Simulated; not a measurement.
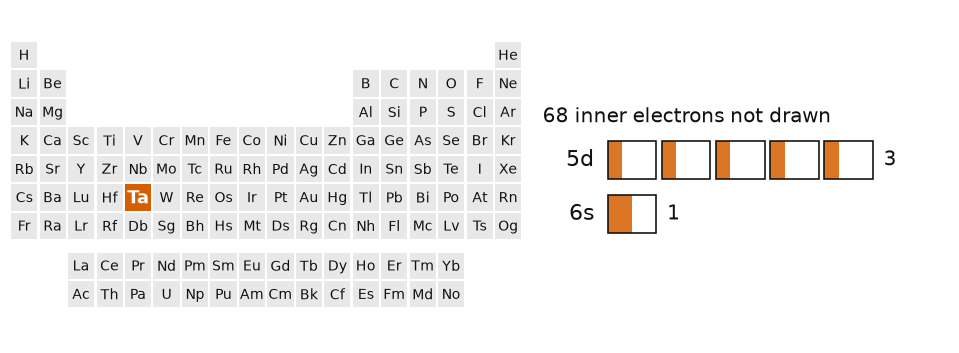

*Left, the place of tantalum in the periodic table; right, the outer shells as the input fills them: a box for each of the 2l + 1 orbitals, shaded by the share of the shell that is filled, with the electron count at the right.*

**Atomic calculation, with input and output: Ta⁺**

- system: the Ta⁺ ion in the configuration [Xe] 4f14 5d3 6s1 (high spin).
- method: scalar-relativistic Kohn-Sham, LDA (Slater exchange, VWN5 correlation), spin-polarised, spherical densities, point nucleus (the in-house radial solver)

## Input
```
Z 73
configuration [Xe] 4f14 5d3 6s1
relativity scalar-relativistic
functional lda,vwn5
spin polarised
nucleus point
c 137.035999084
```

Energies in input and log are in hartree, lengths in bohr.

Hardware: 1 thread of Intel Xeon @ 2.90GHz, 163 GiB of memory available, shared host.

The run was one of a batch that the task file lists, launched with:
```bash
python <driver script> task.json out
```

## Log
```
1s      1   1.0000       -2474.03076608
2s      1   1.0000        -425.32293092
2p      1   3.0000        -372.89317087
3s      1   1.0000         -97.61463671
3p      1   3.0000         -82.02353572
3d      1   5.0000         -63.80212590
4s      1   1.0000         -20.08525521
4p      1   3.0000         -14.96863723
4d      1   5.0000          -8.42011881
4f      1   7.0000          -1.18096181
5s      1   1.0000          -2.96886389
5p      1   3.0000          -1.73958239
5d      1   3.0000          -0.42249908
6s      1   1.0000          -0.46229529
1s      2   1.0000       -2474.03024735
2s      2   1.0000        -425.31878985
2p      2   3.0000        -372.88972349
3s      2   1.0000         -97.61303079
3p      2   3.0000         -82.02181747
3d      2   5.0000         -63.79936662
4s      2   1.0000         -20.08151487
4p      2   3.0000         -14.96477578
4d      2   5.0000          -8.41520016
4f      2   7.0000          -1.16970991
5s      2   1.0000          -2.92869019
5p      2   3.0000          -1.68513541
5d      2   0.0000          -0.34342887
6s      2   0.0000          -0.38675737
Etot -15595.131940672374
Ekin 17133.34375463798
Encl -38507.96930038296
Eh 6085.311596719364
Exc -305.81799164675704
err 5.020238881413458e-09
it 16
```

## Orbitals

| orbital | occupation | energy (eV) | ⟨r⟩ (bohr) | outer maximum (bohr) |
| --- | --- | --- | --- | --- |
| 1s up | 1 | −67321.8 | 0.01867 | 0.0117 |
| 1s down | 1 | −67321.8 | 0.01867 | 0.0117 |
| 2s up | 1 | −11573.6 | 0.07899 | 0.0669 |
| 2s down | 1 | −11573.5 | 0.07899 | 0.0669 |
| 2p up | 3 | −10146.9 | 0.07059 | 0.0548 |
| 2p down | 3 | −10146.8 | 0.07059 | 0.0548 |
| 3s up | 1 | −2656.2 | 0.2050 | 0.189 |
| 3s down | 1 | −2656.2 | 0.2050 | 0.189 |
| 3p up | 3 | −2232.0 | 0.2050 | 0.187 |
| 3p down | 3 | −2231.9 | 0.2050 | 0.187 |
| 3d up | 5 | −1736.1 | 0.1857 | 0.152 |
| 3d down | 5 | −1736.1 | 0.1857 | 0.152 |
| 4s up | 1 | −546.548 | 0.4590 | 0.429 |
| 4s down | 1 | −546.446 | 0.4590 | 0.429 |
| 4p up | 3 | −407.317 | 0.4880 | 0.450 |
| 4p down | 3 | −407.212 | 0.4880 | 0.450 |
| 4d up | 5 | −229.123 | 0.5234 | 0.461 |
| 4d down | 5 | −228.989 | 0.5232 | 0.461 |
| 5s up | 1 | −80.787 | 1.102 | 0.989 |
| 5s down | 1 | −79.694 | 1.096 | 0.986 |
| 5p up | 3 | −47.336 | 1.298 | 1.13 |
| 5p down | 3 | −45.855 | 1.287 | 1.12 |
| 4f up | 7 | −32.136 | 0.6417 | 0.441 |
| 4f down | 7 | −31.829 | 0.6369 | 0.440 |
| 6s up | 1 | −12.580 | 3.002 | 2.64 |
| 5d up | 3 | −11.497 | 2.090 | 1.59 |
| 6s down | 0 | −10.524 | 3.137 | 2.69 |
| 5d down | 0 | −9.345 | 2.113 | 1.56 |

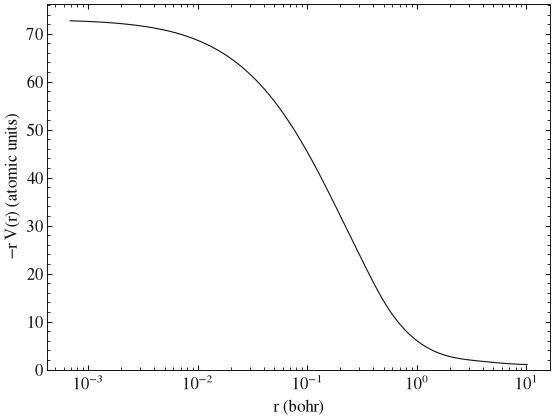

*The screened charge −r V(r) of the Kohn-Sham potential of spin up.*

Close to the nucleus it reaches 72.7, near the nuclear charge 73. It falls through 37, midway between the nuclear and the ionic charge, at r = 0.16 bohr, and stands at 1.05 at the end of the plot (r = 10 bohr); the net charge is +1. The exact potential would level off one unit above the net charge.

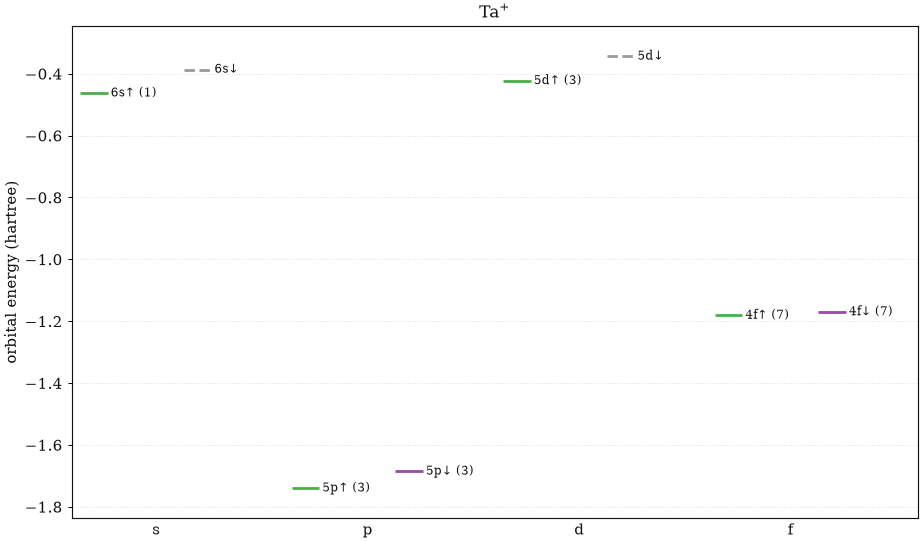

*The outer levels are drawn by angular momentum (occupations in brackets, up spins at the left of each column and down spins at the right, empty levels dashed).*

The highest occupied level is 5d up at −0.422 hartree. From the top down the occupied levels run 5d up (−0.422 hartree), 6s up (−0.462 hartree), 4f down (−1.17 hartree), 4f up (−1.18 hartree), 5p down (−1.69 hartree), 5p up (−1.74 hartree). The lowest empty level drawn is 6s down at −0.387 hartree. The largest exchange splitting (down less up) among the shells drawn in both spins is that of 5d, 0.0791 hartree.

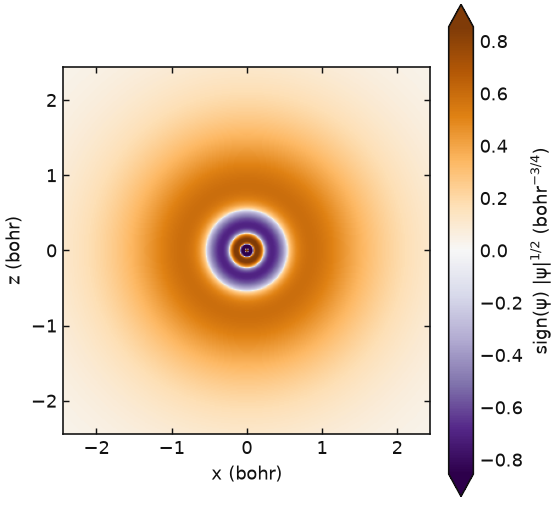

*One occupied orbital of down spin is shown. In the xz plane through the nucleus, the colour gives the signed square root of ψ. The radial function comes from the spherical calculation and is multiplied by a real spherical harmonic; the overall sign is chosen so that the largest lobe of P(r) is positive; at the scalar-relativistic level it is the large component.*

It is 5s of down spin. It has no angular node and 4 radial nodes, at r = 0.0223, 0.0888, 0.231 and 0.543 bohr; only the outer 3 can be made out at this scale. The outermost maximum of P² lies at 0.986 bohr, ⟨r⟩ = 1.10 bohr, 90 % of the charge lies within 1.58 bohr, and the eigenvalue is −79.7 eV, with 1 electron in the shell for this spin.

## Results in brief

```tsv
quantity	value
outcome	converged
total energy	−15595.1319 hartree
kinetic energy	17133.3438 hartree
electron–nucleus energy	−38507.9693 hartree
Hartree energy	6085.3116 hartree
exchange–correlation energy	−305.817992 hartree
radius at density 0.001 e/bohr³	4.34 bohr
SCF iterations	16
```

The run behind this needed 0.34 s (wall time) on one thread of Intel Xeon Platinum 8375C. The machine was shared, so the time is rough.
